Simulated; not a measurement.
# BeH₂+ (doublet): correlated methods under varied settings at distance Be1–H2 = 1.562 Å

What do other methods and options give for BeH₂+ (doublet) at this geometry, and how long do they take?

Program: an electronic-structure code, Gaussian basis. Level of theory: the settings change from run to run. These are calculated values, not measurements.

42 further runs of the same task are left out: 39 that didn't finish, 3 set aside as unsound or not needed. Runs told in other sessions of the task aren't counted.

## 1. The geometry

The geometry derives from a PBE0/def2-TZVP stationary point (not a proven minimum). One bond is set to the value named and the two fragments are kept rigid.

3 atoms, charge 1, spin multiplicity 2.

Atoms are counted from 1 here; the program's logs count them from 0.

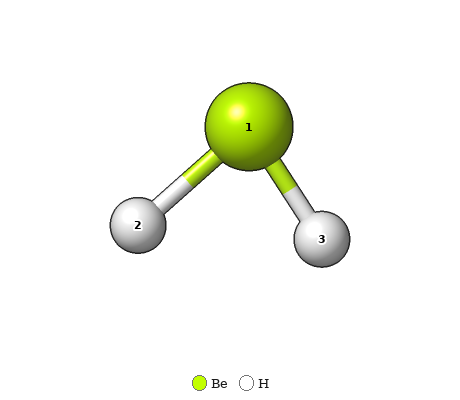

The structure; beryllium green, hydrogen white; atoms are numbered from 1 in the order of the file.

Geometry (Å):

```xyz
3

Be    0.0000   -0.2062    0.0090
H     0.0000    0.9788   -1.0087
H     0.0000    0.8645    0.9284
```

## 2. CASSCF(3,5)/def2-SVPD

File in.yaml:

```yaml
crystal:
  periodic: [false, false, false]
  atoms:
    - {symbol: Be, position_ang: [0.000000, -0.206167, 0.008975]}
    - {symbol: H, position_ang: [0.000000, 0.978842, -1.008668]}
    - {symbol: H, position_ang: [0.000000, 0.864536, 0.928420]}
basis:
  gaussian: {orbitals: def2-SVPD}
total_charge: 1
magnetization: {spin_polarized: false, initial_magnetization: 1}
correlation: {active_space: {window: {electrons: 3, orbitals: 5}}}
scf: {lower_state_search: full}
```

The run is started by

```console
$ dft run in.yaml --threads 1 --pin off --events-out ev --progress --plain --max-ram 2393MiB
```

The program printed:

```text
Functional definition: HF
  name "HF"
  cite "Fock, Z. Phys. 61, 126 (1930) doi:10.1007/BF01340294"
  parent pbe
  exchange = exact_x
  correlation = 0
312 factors; integrals over basis functions are off by at most 6.5e-4 eV
mean field evaluation 1: about -417.1020 eV, gradient 5.6e0 eV
mean field evaluation 2: about -417.1232 eV, gradient 5.7e0 eV
mean field evaluation 4: about -417.4535 eV, gradient 6.3e-1 eV
mean field evaluation 8: about -417.4686 eV, gradient 2.4e-1 eV
mean field evaluation 16: about -416.3429 eV, gradient 1.0e1 eV
mean field -417.47351109 eV, -15.3418685587 hartree, gradient 1.4e-6 eV, S^2 0.750000; 1 other end points of the search recorded, 0 dependent functions left out
reference -417.47351109 eV, -15.3418685587 hartree; 3, 2 occupied and 25, 26 virtual orbitals, 312 factors
state -418.38182717 eV, -15.3752485591 hartree
Total energy: -418.38182717 eV, -15.3752485591 hartree
```

Run time: 0.3 s. Hardware: 1 thread of Arm Neoverse V1, shared host.

From the report: 50 determinants; active occupations 1.95, 1.00, 0.03, 0.02, 0.01.

## 3. CISD/def2-mTZVP

File in.yaml:

```yaml
crystal:
  periodic: [false, false, false]
  atoms:
    - {symbol: Be, position_ang: [0.000000, -0.206167, 0.008975]}
    - {symbol: H, position_ang: [0.000000, 0.978842, -1.008668]}
    - {symbol: H, position_ang: [0.000000, 0.864536, 0.928420]}
basis:
  gaussian: {orbitals: def2-mTZVP}
total_charge: 1
magnetization: {spin_polarized: false, initial_magnetization: 1}
correlation: {active_space: {ras: {orbitals: [2, 1, 14], electrons: 5, max_holes: 2, max_particles: 2}, fixed_orbitals: true}}
```

Same command.

The program printed, shortened:

```text
Functional definition: HF
  name "HF"
  cite "Fock, Z. Phys. 61, 126 (1930) doi:10.1007/BF01340294"
  parent pbe
[...]
220 factors; integrals over basis functions are off by at most 2.4e-4 eV
[...]
mean field -417.69372957 eV, -15.3499614386 hartree, gradient 4.4e-6 eV, S^2 0.750000; 0 other end points of the search recorded, 0 dependent functions left out
reference -417.69372957 eV, -15.3499614386 hartree; 3, 2 occupied and 14, 15 virtual orbitals, 220 factors
state -419.03729972 eV, -15.3993367310 hartree
Total energy: -419.03729972 eV, -15.3993367310 hartree
```

Run time: 0.21 s. Hardware: 1 thread of Arm Neoverse V1, shared host.

From the report: 1,719 determinants.

## 4. CCSD(T) on ROHF/def2-TZVP

File in.yaml:

```yaml
crystal:
  periodic: [false, false, false]
  atoms:
    - {symbol: Be, position_ang: [0.000000, -0.206167, 0.008975]}
    - {symbol: H, position_ang: [0.000000, 0.978842, -1.008668]}
    - {symbol: H, position_ang: [0.000000, 0.864536, 0.928420]}
basis:
  gaussian: {orbitals: def2-TZVP}
total_charge: 1
magnetization: {spin_polarized: false, initial_magnetization: 1}
correlation: {method: ccsd_t, electrons: outside_noble_gas, diis_vectors: 12}
```

The command is unchanged.

The program printed, shortened:

```text
Functional definition: HF
  name "HF"
  cite "Fock, Z. Phys. 61, 126 (1930) doi:10.1007/BF01340294"
  parent pbe
[...]
253 factors; integrals over basis functions are off by at most 8.9e-4 eV
[...]
mean field -417.93365054 eV, -15.3587783717 hartree, gradient 1.2e-6 eV, S^2 0.750000; 0 other end points of the search recorded, 0 dependent functions left out
[...]
1 core orbitals not correlated: weight in the atoms' cores, before any rotation towards them, 1.000 or more for the frozen orbitals, at most 0.000 for the correlated occupied ones
reference -417.93365054 eV, -15.3587783717 hartree; 2, 1 occupied and 28, 29 virtual orbitals, 253 factors
second order -0.89257481 eV of doubles, -0.08886456 eV of singles
cycle   1  -1.20215509 eV  change   -2.2e-1 eV  update   4.7e-2
[...]
cycle  13  -1.35274594 eV  change    1.1e-6 eV  update   1.1e-6
perturbative correction -0.01514892 eV, -0.0005567125 hartree
Total energy: -419.30154540 eV, -15.4090475808 hartree
```

It took 0.3 s on 1 thread of Arm Neoverse V1, shared host.

From the report: correlation -1.3679 eV; T1 0.054; largest double amplitude 0.05.

[end of part 1 of 3]
